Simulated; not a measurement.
**Ni_C in C (Fd-3m), charge 0**

How does the lattice of C (Fd-3m) respond to Ni_C at charge 0, and which states lie at the filling edge? The model is a cell of 128 host atoms with 1 C taken out and 1 Ni put in.

Main program and level: unnamed code; plane-wave PAW DFT, PBEsol; relaxation and single points of a defect supercell.

## (1) The starting structure

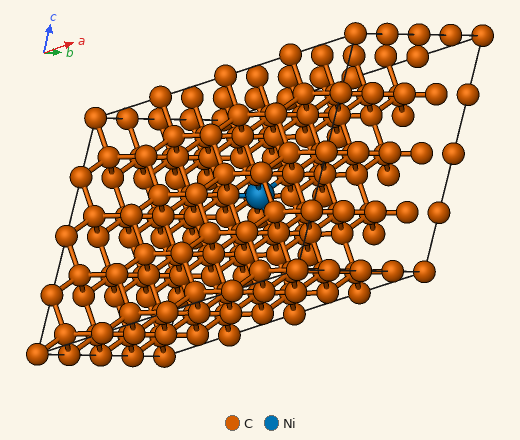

The cell as given, slightly off an axis (carbon orange, nickel blue). Bonds to atoms that aren't drawn are left out. Some periodic images of atoms are drawn too.

The cell holds 128 atoms: 127 C and 1 Ni. Cell: a = 10.052 Å, b = 10.052 Å, c = 10.052 Å, α = 60.0°, β = 60.0°, γ = 60.0°. It derives from C (space group Fd-3m). Nearest the centre at fractional (0.500, 0.500, 0.500): Ni85 at 0.00 Å, C86 at 1.54 Å, C54 at 1.54 Å, C78 at 1.54 Å, C84 at 1.54 Å, C53 at 2.51 Å, C55 at 2.51 Å, C83 at 2.51 Å.

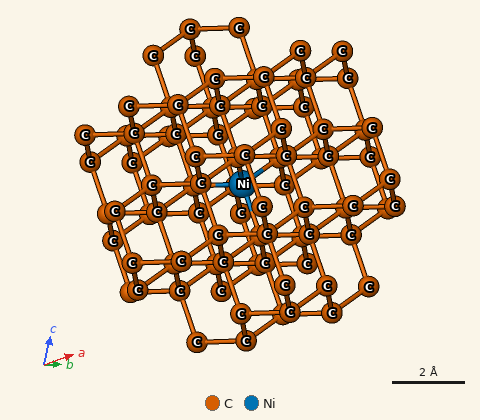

The atoms within 5 Å of the centre.

Known beforehand: the electronic dielectric constant, 5.87, and the static one, 5.87, from a response run on this crystal (DFPT, PBEsol) at that run's own cell.

The cell's shortest repeat is 10.1 Å.

## (2) Relaxing the atoms, PBEsol

Random displacements of about 0.05 Å break the site symmetry at the start, so that the relaxation can reach a distorted minimum if there is one. Forces are taken at one point at (¼, ¼, ¼).

Contents of q0.relax/input.yaml:

```yaml
crystal:
  lattice:
    - [0.0, 1.77688093, 1.77688093]
    - [1.77688093, 0.0, 1.77688093]
    - [1.77688093, 1.77688093, 0.0]
  atoms:
    - { symbol: C, position: [0.0, 0.0, 0.0] }
    - { symbol: C, position: [0.25, 0.25, 0.25] }
  supercell: [4, 4, 4]
  defects: [{ substitution: { at: 84, symbol: Ni } }]
basis:
  ecutwfc: 420
  xc_grid: 2
hamiltonian:
  xc: pbesol
  pseudopotentials: { kind: paw, paw: { folder: soft_1 }, xc_functional: pbe }
kpoints:
  mp_grid: { grid: [1, 1, 1], shift: [0.25, 0.25, 0.25] }
scf:
  occupations: { method: fixed }
  max_iter: 60
output:
  forces: true
  charged_corrections: { epsilon: 5.87, static_epsilon: 5.87 }
relax:
  f_tol: 0.02
  max_steps: 80
  random_displacement: { amplitude: 0.05, seed: 2068 }
checkpoint:
  write: "../q0.relax.run"
  compress: false
  write_wavefunctions: true
  write_every: 100000
```

Started as:

```
> dft run input.yaml --threads 4 --pin off --max-ram 7536MiB --backend cpu --events-out ev --progress --plain --runs-dir out
```

Numbers of over 12 decimals in the logs are rounded to 6 here.

Output:

```text
[... repeated set-up lines and file paths are left out, and long positions are rounded to six places ...]
Engine: dft, aarch64-unknown-linux-gnu
Pseudopotentials: kind: paw
Pseudopotential: C, paw, valence charge 4, recommended cutoff 420 eV (normal), soft_1/C.paw
Pseudopotential: Ni, paw, valence charge 18, recommended cutoff 420 eV (normal), soft_1/Ni.paw
Functional definition: PBEsol
  exchange = pbesol_x
  correlation = pbesol_c
Crystal: 128 atoms, lattice volume = 718.100 Å³
Basis set: ecut = 420 eV, 14163 PW (Γ), exchange–correlation on 144×144×144 points (8 copies of the dense FFT grid, shifted against one another)
Bands: 391, of which v1, the nominal top of the filled ones, is band 263 counted from 1 (262 counted from 0)
Symmetry: 1 space group operations
k-points: 1
Non-local potential: C, projectors of the file, l = 0: 2, l = 1: 2, l = 2: 1
Non-local potential: Ni, projectors of the file, l = 0: 3, l = 1: 2, l = 2: 3, l = 3: 1
PAW form: soft (Blöchl's): semilocal exchange-correlation on the pseudo side does not see the compensation charge
PAW frozen core: C, regenerated for the run's functional, and the local potential with it (the file was generated under x = pbe(κ = 0.804, μ = 0.219515), c = pbe(β = 0.066725))
PAW frozen core: Ni, regenerated for the run's functional, and the local potential with it (the file was generated under x = pbe(κ = 0.804, μ = 0.219515), c = pbe(β = 0.066725))
PAW one-centre angular grid: C, 110 points (default); XC on 64 Gauss nodes
PAW one-centre angular grid: Ni, 590 points (default); XC on 64 Gauss nodes
Initial density: superposition of atomic densities (chi_scale 0.1, normalization cell, long waves kept (reshape's long-wave potential 0.37 eV rms))
Initial wavefunctions: pseudopotential atomic-orbital guess
Functional: x = pbesol(κ = 0.804, μ = 0.123457), c = pbesol(β = 0.046)
SCF iter   1: F=—  HF=-37157.719367 eV  |F-HF|=—  |Δ(HF+E_count)|=         —  Δρ=1.65e-1  dr2=2.10e2  ethr=3.10e-3  ⟨swp⟩=5.0  Hψ=1303  notcnv=0  defer=126
preconditioner: auto → Resta (q_TF=auto, 2.590 Å⁻¹)  ε∞=4.4  [insulator: Δε(μ)=0.457 eV  Ē_g=17.169 eV  n_scr=180 (ndim 8)  ℏωp=31.5 eV  f_vac=0.000  ε∞_Penn≈4.4]
SCF iter   2: F=—  HF=-37132.997596 eV  |F-HF|=—  |Δ(HF+E_count)|=    2.47e1  Δρ=1.74e-1  dr2=1.52e2  ethr=3.10e-3  ⟨swp⟩=6.0  Hψ=956  notcnv=0  defer=120
SCF iter   3: F=—  HF=-37120.415915 eV  |F-HF|=—  |Δ(HF+E_count)|=    1.26e1  Δρ=1.02e-1  dr2=5.47e1  ethr=3.10e-3  ⟨swp⟩=4.0  Hψ=933  notcnv=0  defer=125
SCF iter   4: F=—  HF=-37110.261241 eV  |F-HF|=—  |Δ(HF+E_count)|=    1.02e1  Δρ=4.84e-2  dr2=1.63e1  ethr=3.10e-3  ⟨swp⟩=3.0  Hψ=666  notcnv=0  defer=126
SCF iter   5: F=—  HF=-37108.317123 eV  |F-HF|=—  |Δ(HF+E_count)|=    1.94e0  Δρ=2.15e-2  dr2=4.43e0  ethr=3.10e-3  ⟨swp⟩=3.0  Hψ=408  notcnv=0  defer=123
SCF iter   6: F=—  HF=-37107.598700 eV  |F-HF|=—  |Δ(HF+E_count)|=   7.18e-1  Δρ=1.14e-2  dr2=1.15e0  ethr=8.43e-4  ⟨swp⟩=3.0  Hψ=313  notcnv=0  defer=126
SCF iter   7: F=—  HF=-37107.497184 eV  |F-HF|=—  |Δ(HF+E_count)|=   1.02e-1  Δρ=1.65e-2  dr2=1.71e0  ethr=2.19e-4  ⟨swp⟩=3.0  Hψ=671  notcnv=0  defer=123
SCF iter   8: F=—  HF=-37107.386553 eV  |F-HF|=—  |Δ(HF+E_count)|=   1.11e-1  Δρ=3.48e-3  dr2=5.97e-2  ethr=2.19e-4  ⟨swp⟩=3.0  Hψ=274  notcnv=0  defer=122
SCF iter   9: F=—  HF=-37107.389004 eV  |F-HF|=—  |Δ(HF+E_count)|=   2.45e-3  Δρ=6.97e-3  dr2=2.54e-1  ethr=1.14e-5  ⟨swp⟩=3.0  Hψ=538  notcnv=0  defer=126
SCF iter  10: F=—  HF=-37107.377453 eV  |F-HF|=—  |Δ(HF+E_count)|=   1.16e-2  Δρ=1.36e-3  dr2=1.04e-2  ethr=1.14e-5  ⟨swp⟩=3.0  Hψ=276  notcnv=0  defer=126
SCF iter  11: F=—  HF=-37107.377027 eV  |F-HF|=—  |Δ(HF+E_count)|=   4.26e-4  Δρ=1.07e-3  dr2=6.18e-3  ethr=1.97e-6  ⟨swp⟩=2.0  Hψ=383  notcnv=0  defer=126
SCF iter  12: F=—  HF=-37107.376016 eV  |F-HF|=—  |Δ(HF+E_count)|=   1.01e-3  Δρ=5.83e-4  dr2=2.35e-3  ethr=1.17e-6  ⟨swp⟩=2.0  Hψ=394  notcnv=0  defer=124
SCF iter  13: F=—  HF=-37107.376016 eV  |F-HF|=—  |Δ(HF+E_count)|=   3.57e-7  Δρ=1.04e-3  dr2=6.61e-3  ethr=4.47e-7  ⟨swp⟩=2.0  Hψ=378  notcnv=0  defer=123  recentre
SCF iter  14: F=—  HF=-37107.376329 eV  |F-HF|=—  |Δ(HF+E_count)|=   3.13e-4  Δρ=2.27e-3  dr2=3.43e-2  ethr=4.47e-7  ⟨swp⟩=2.0  Hψ=272  notcnv=0  defer=123
SCF iter  15: F=—  HF=-37107.375926 eV  |F-HF|=—  |Δ(HF+E_count)|=   4.04e-4  Δρ=3.65e-4  dr2=8.96e-4  ethr=4.47e-7  ⟨swp⟩=2.0  Hψ=272  notcnv=0  defer=123
SCF iter  16: F=—  HF=-37107.375914 eV  |F-HF|=—  |Δ(HF+E_count)|=   1.17e-5  Δρ=2.52e-4  dr2=3.66e-4  ethr=1.70e-7  ⟨swp⟩=1.0  Hψ=271  notcnv=0  defer=123
SCF iter  17: F=-37107.375904 eV  HF=-37107.375907 eV  |F-HF|=2.28e-6  |Δ(HF+E_count)|=   7.29e-6  Δρ=2.17e-5  dr2=2.78e-6  ethr=1.90e-9  ⟨swp⟩=4.0  Hψ=1202  notcnv=0
SCF 1 converged in 17 iterations: F = -37107.375904 eV  dr2 = 2.78e-6
  greatest PAW one-centre occupation: 1.002 electrons in one spin orbital (limit 2), on the Ni atom at site 84 (counted from 0), in its partial waves of l = 1
relax step   1: F+E_penalty+E_count = -37107.37590429 eV  Δ(F+E_penalty+E_count) = +0.000e0 eV  max|allowed force component| = 1.058e1 eV/Å  Δτ_max = 0.0000 Å  (17 SCF iters, dr2 threshold 1.00e-5 eV, accepted)
[... the SCF cycles and remarks between the steps are left out from here to the last step ...]
relax step   2: F+E_penalty+E_count = -37117.08638514 eV  Δ(F+E_penalty+E_count) = -9.710e0 eV  max|allowed force component| = 6.116e0 eV/Å  Δτ_max = 0.1297 Å  (8 SCF iters, dr2 threshold 1.00e-4 eV, accepted)
relax step   3: F+E_penalty+E_count = -37119.75843224 eV  Δ(F+E_penalty+E_count) = -2.672e0 eV  max|allowed force component| = 3.079e0 eV/Å  Δτ_max = 0.2000 Å  (7 SCF iters, dr2 threshold 1.00e-4 eV, accepted)
relax step   4: F+E_penalty+E_count = -37120.27422689 eV  Δ(F+E_penalty+E_count) = -5.158e-1 eV  max|allowed force component| = 8.510e-1 eV/Å  Δτ_max = 0.0697 Å  (7 SCF iters, dr2 threshold 1.00e-4 eV, accepted)
relax step   5: F+E_penalty+E_count = -37120.18288879 eV  Δ(F+E_penalty+E_count) = +9.134e-2 eV  max|allowed force component| = 1.361e0 eV/Å  Δτ_max = 0.1593 Å  (12 SCF iters, dr2 threshold 5.53e-5 eV, rejected (line search))
relax step   6: F+E_penalty+E_count = -37120.37024054 eV  Δ(F+E_penalty+E_count) = -9.601e-2 eV  max|allowed force component| = 2.135e-1 eV/Å  Δτ_max = 0.0567 Å  (9 SCF iters, accepted)
relax step   7: F+E_penalty+E_count = -37120.37475372 eV  Δ(F+E_penalty+E_count) = -4.513e-3 eV  max|allowed force component| = 8.843e-2 eV/Å  Δτ_max = 0.0112 Å  (6 SCF iters, dr2 threshold 2.87e-6 eV, accepted)
relax step   8: F+E_penalty+E_count = -37120.37596773 eV  Δ(F+E_penalty+E_count) = -1.214e-3 eV  max|allowed force component| = 5.856e-2 eV/Å  Δτ_max = 0.0073 Å  (7 SCF iters, dr2 threshold 4.92e-7 eV, accepted)
relax step   9: F+E_penalty+E_count = -37120.37630237 eV  Δ(F+E_penalty+E_count) = -3.346e-4 eV  max|allowed force component| = 4.235e-2 eV/Å  Δτ_max = 0.0025 Å  (6 SCF iters, dr2 threshold 5.89e-7 eV, accepted)
relax step  10: F+E_penalty+E_count = -37120.37666810 eV  Δ(F+E_penalty+E_count) = -3.657e-4 eV  max|allowed force component| = 5.724e-2 eV/Å  Δτ_max = 0.0042 Å  (6 SCF iters, dr2 threshold 7.87e-7 eV, accepted)
relax step  11: F+E_penalty+E_count = -37120.37845478 eV  Δ(F+E_penalty+E_count) = -1.787e-3 eV  max|allowed force component| = 1.737e-1 eV/Å  Δτ_max = 0.0238 Å  (7 SCF iters, dr2 threshold 1.71e-6 eV, accepted)
relax step  12: F+E_penalty+E_count = -37120.28425870 eV  Δ(F+E_penalty+E_count) = +9.420e-2 eV  max|allowed force component| = 1.607e0 eV/Å  Δτ_max = 0.1480 Å  (7 SCF iters, dr2 threshold 3.02e-5 eV, rejected (line search))
relax step  13: F+E_penalty+E_count = -37120.37969192 eV  Δ(F+E_penalty+E_count) = -1.237e-3 eV  max|allowed force component| = 1.667e-1 eV/Å  Δτ_max = 0.0070 Å  (10 SCF iters, accepted)
relax step  14: F+E_penalty+E_count = -37120.38142266 eV  Δ(F+E_penalty+E_count) = -1.731e-3 eV  max|allowed force component| = 3.091e-1 eV/Å  Δτ_max = 0.0995 Å  (7 SCF iters, dr2 threshold 2.56e-5 eV, accepted)
relax step  15: F+E_penalty+E_count = -37120.36431129 eV  Δ(F+E_penalty+E_count) = +1.711e-2 eV  max|allowed force component| = 7.654e-1 eV/Å  Δτ_max = 0.0288 Å  (6 SCF iters, dr2 threshold 8.81e-5 eV, rejected (line search))
relax step  16: F+E_penalty+E_count = -37120.39237768 eV  Δ(F+E_penalty+E_count) = -1.096e-2 eV  max|allowed force component| = 1.634e-1 eV/Å  Δτ_max = 0.0140 Å  (9 SCF iters, accepted)
relax step  17: F+E_penalty+E_count = -37120.36935395 eV  Δ(F+E_penalty+E_count) = +2.302e-2 eV  max|allowed force component| = 3.481e-1 eV/Å  Δτ_max = 0.0416 Å  (7 SCF iters, dr2 threshold 7.45e-6 eV, rejected (line search))
relax step  18: F+E_penalty+E_count = -37120.39544233 eV  Δ(F+E_penalty+E_count) = -3.065e-3 eV  max|allowed force component| = 7.871e-2 eV/Å  Δτ_max = 0.0131 Å  (8 SCF iters, accepted)
relax step  19: F+E_penalty+E_count = -37120.39570905 eV  Δ(F+E_penalty+E_count) = -2.667e-4 eV  max|allowed force component| = 3.399e-2 eV/Å  Δτ_max = 0.0023 Å  (6 SCF iters, dr2 threshold 1.44e-6 eV, accepted)
relax step  20: F+E_penalty+E_count = -37120.39343024 eV  Δ(F+E_penalty+E_count) = +2.279e-3 eV  max|allowed force component| = 1.084e-1 eV/Å  Δτ_max = 0.0104 Å  (7 SCF iters, rejected (line search))
relax step  21: F+E_penalty+E_count = -37120.39594533 eV  Δ(F+E_penalty+E_count) = -2.363e-4 eV  max|allowed force component| = 2.454e-2 eV/Å  Δτ_max = 0.0024 Å  (7 SCF iters, accepted)
SCF iter   1: F=—  HF=-37120.396664 eV  |F-HF|=—  |Δ(HF+E_count)|=         —  Δρ=7.50e-5  dr2=2.69e-5  ethr=1.28e-7  ⟨swp⟩=4.0  Hψ=492  notcnv=0  defer=120
SCF iter   2: F=—  HF=-37120.395973 eV  |F-HF|=—  |Δ(HF+E_count)|=   6.91e-4  Δρ=3.63e-5  dr2=5.49e-6  ethr=5.12e-9  ⟨swp⟩=2.0  Hψ=662  notcnv=0  defer=120
SCF iter   3: F=—  HF=-37120.395973 eV  |F-HF|=—  |Δ(HF+E_count)|=   3.88e-8  Δρ=4.76e-5  dr2=1.13e-5  ethr=1.04e-9  ⟨swp⟩=3.0  Hψ=542  notcnv=0  defer=120
SCF iter   4: F=—  HF=-37120.395972 eV  |F-HF|=—  |Δ(HF+E_count)|=   1.30e-6  Δρ=1.21e-5  dr2=6.60e-7  ethr=1.04e-9  ⟨swp⟩=3.0  Hψ=542  notcnv=0  defer=120
SCF iter   5: F=-37120.395971 eV  HF=-37120.395971 eV  |F-HF|=2.17e-8  |Δ(HF+E_count)|=   1.02e-7  Δρ=3.16e-6  dr2=4.42e-8  ethr=1.90e-11  ⟨swp⟩=3.0  Hψ=1200  notcnv=0
SCF 22 converged in 5 iterations: F = -37120.395971 eV  dr2 = 4.42e-8
relax step  22: F+E_penalty+E_count = -37120.39597141 eV  Δ(F+E_penalty+E_count) = -2.608e-5 eV  max|allowed force component| = 8.645e-3 eV/Å  Δτ_max = 0.0005 Å  (5 SCF iters, accepted)
NSCF: frozen V_eff on 1 k-points
the band table was solved once a step of the walk had ended and its energy, with any forces and stress, was formed, with the checks that follow a solve (1762 applications of the Hamiltonian). They found nothing against the state; [...]
SCF converged after 5 iterations
Free energy (F): -37120.395971 eV
Harris-Foulkes:  -37120.395971 eV  (|F-HF|=2.17e-8)
Internal energy: -37120.395971 eV  (E = F + TS)
E sigma→0 (E₀):  -37120.395971 eV
Fermi energy:    15.341195 eV
--- Per-component energies (eV) ---
  E_band       = 1983.976996
  E_kinetic    = 11815.262634
  E_local      = -11528.373246  (includes V_loc(G=0)·N_el)
  E_nonlocal   = 2808.488525
  E_hartree    = 4055.972807
  E_xc         = -6148.837666
  E_vxc        = -7624.956370  (∫ρ·V_xc dr)
  E_paw        = -13830.413313  (= ΣΔE_a)
  E_vpaw       = -1598.390274  (= ΣTr[D̂ρ^β])
  E_aug_tail   = 0.003477  (compensation charges beyond the density's cutoff)
  E_ewald      = -24295.376241
  E_core_change = 2.877051  (= ΣΔE_core)
  E_smearing   = -0.000000  (= −TS)
  E_closure    = -0.000000  (closes the sum)
  Σ components = -37120.395971   (vs F -37120.395971, Δ=0.00e0)
--- Forces (eV/Å), atoms counted from 1 ---
  atom   1  C      0.00009539    -0.00054487     0.00004735
  atom   2  C     -0.00024336     0.00021458     0.00000297
  [... 50 atoms left out ...]
  atom  53  C     -0.00180310     0.00023762     0.00054350
  atom  54  C      0.00358941     0.00387927     0.00165060
  atom  55  C      0.00047729    -0.00024904    -0.00075503
  [... 5 atoms left out ...]
  atom  61  C     -0.00045445     0.00007500    -0.00006946
  [... 16 atoms left out ...]
  atom  78  C     -0.00142900    -0.00346169    -0.00207899
  atom  79  C      0.00185330    -0.00010794    -0.00052790
  [... 4 atoms left out ...]
  atom  84  C     -0.00458497     0.00122371    -0.00210977
  atom  85  Ni    -0.00435870     0.00320315     0.00864418
  atom  86  C      0.00468352    -0.00477363    -0.00720252
  atom  87  C      0.00057771     0.00017092     0.00154467
  [... 41 atoms left out ...]
  max |Σ_I F_I| component: 9.23e-5 eV/Å
--- Band table (eV) ---
  k-point 0: bands = ["-89.2994", "-50.0682", "-49.8720", "-49.7514", [... 383 left out ...] "24.5062", "24.6415", "24.6565", "24.6772"]
--- Relaxed structure (22 steps of the walk, 17 accepted, 0 SCFs on fresh bases) ---
  F+E_penalty+E_count = -37120.39597141 eV   max|allowed force component| = 8.645e-3 eV/Å
  atoms:
    - { symbol: C, position: [0.000174, -0.000695, -0.000258] }
    - { symbol: C, position: [0.062795, 0.062114, 0.061959] }
    [... 50 atoms left out ...]
    - { symbol: C, position: [0.249225, 0.500188, 0.498342] }
    - { symbol: C, position: [0.297352, 0.566638, 0.565590] }
    - { symbol: C, position: [0.251148, 0.499634, 0.749252] }
    [... 5 atoms left out ...]
    - { symbol: C, position: [0.249870, 0.750732, 0.498692] }
    [... 16 atoms left out ...]
    - { symbol: C, position: [0.567598, 0.297158, 0.568328] }
    - { symbol: C, position: [0.500947, 0.249285, 0.750632] }
    [... 4 atoms left out ...]
    - { symbol: C, position: [0.565880, 0.568085, 0.279925] }
    - { symbol: Ni, position: [0.514111, 0.514387, 0.485643] }
    - { symbol: C, position: [0.571045, 0.566695, 0.583752] }
    - { symbol: C, position: [0.501850, 0.499858, 0.758045] }
    [... 41 atoms left out ...]
```

The job ended after 6.4 min (4 threads of Arm Neoverse V1, shared host; peak memory 1.9 GiB).

The steps of the relaxation:

| step | energy less that of the first step (eV) | largest force component (eV/Å) |
| --- | --- | --- |
| 1 | 0.0000 | 10.5802 |
| 2 | -9.7105 | 6.1158 |
| 3 | -12.3825 | 3.0790 |
| 4 | -12.8983 | 0.8510 |
| 5 | -12.8070 | 1.3614 |
| 6 | -12.9943 | 0.2135 |
| 7 | -12.9988 | 0.0884 |
| 8 | -13.0001 | 0.0586 |
| 9 | -13.0004 | 0.0424 |
| 10 | -13.0008 | 0.0572 |
| 11 | -13.0026 | 0.1737 |
| 12 | -12.9084 | 1.6069 |
| 13 | -13.0038 | 0.1667 |
| 14 | -13.0055 | 0.3091 |
| 15 | -12.9884 | 0.7654 |
| 16 | -13.0165 | 0.1634 |
| 17 | -12.9935 | 0.3481 |
| 18 | -13.0195 | 0.0787 |
| 19 | -13.0198 | 0.0340 |
| 20 | -13.0175 | 0.1084 |
| 21 | -13.0200 | 0.0245 |
| 22 | -13.0201 | 0.0086 |

Relaxation steps 5, 12, 15, 17, 20 were tried and not accepted.

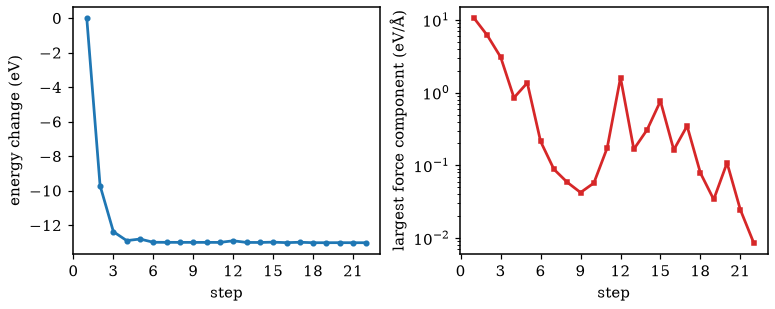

Energy and largest force along the relaxation.

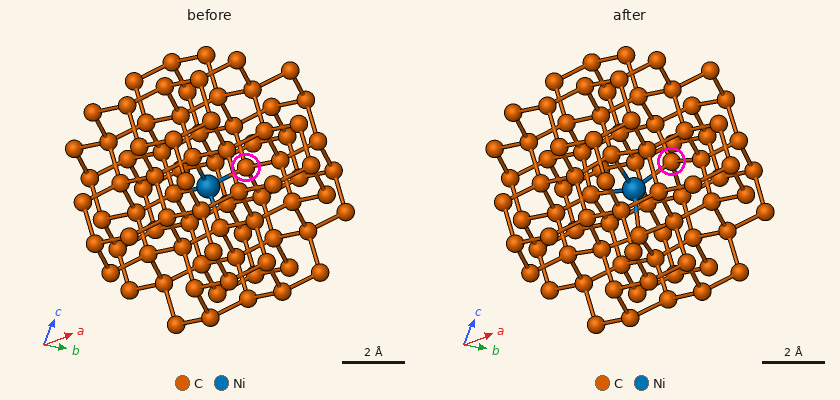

Before and after: the atoms that start within 5 Å of the centre. C86, which moves most, is ringed if it is among them.

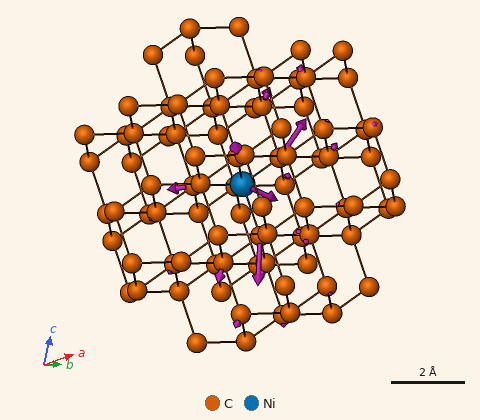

Displacements in the relaxation from the typed sites near the centre, exaggerated, the mean shift taken out; the longest in the cell stands for 0.30 Å.

The atoms that moved most (Å, from the sites as typed, ahead of the random displacement, the mean shift of all atoms taken out):

| atom | dx | dy | dz | length |
| --- | --- | --- | --- | --- |
| C86 | 0.187 | 0.212 | 0.090 | 0.297 |
| C84 | -0.186 | -0.207 | 0.063 | 0.286 |
| Ni85 | 0.006 | -0.002 | 0.202 | 0.202 |
| C54 | 0.057 | -0.086 | -0.079 | 0.130 |
| C78 | -0.062 | 0.078 | -0.073 | 0.123 |
| C83 | -0.066 | -0.074 | 0.001 | 0.099 |
| C87 | 0.062 | 0.070 | 0.012 | 0.095 |
| C82 | -0.039 | -0.041 | -0.007 | 0.057 |

The largest force component ends at 0.0086 eV/Å, within the tolerance of 0.02 eV/Å. The energy fell by 13.02 eV, counted from the randomly displaced start.

Neighbours of Ni85 at the end:

| atom | distance (Å) |
| --- | --- |
| C84 | 1.711 |
| C86 | 1.721 |
| C54 | 1.788 |
| C78 | 1.790 |
| C115 | 2.393 |
| C93 | 2.395 |
| C91 | 2.404 |
| C117 | 2.418 |

(Continued in part 2 of 2.)

[Logs are printed without paths, hosts, clocks, repeated set-up lines and the standing remarks that a program may print on its own settings, such as how far it seeks lower states.]

[Hosts, paths, dates, database ids (printed as entryN), source tags and the programs' standing remarks are cut or masked in the printed files.]

[A defect's name tells the site on which it was built; relaxed atoms can leave that site.]

[For some hosts the program warned that the k-mesh of the response run may be too coarse for force constants and the static dielectric constant; such warnings are not shown here.]
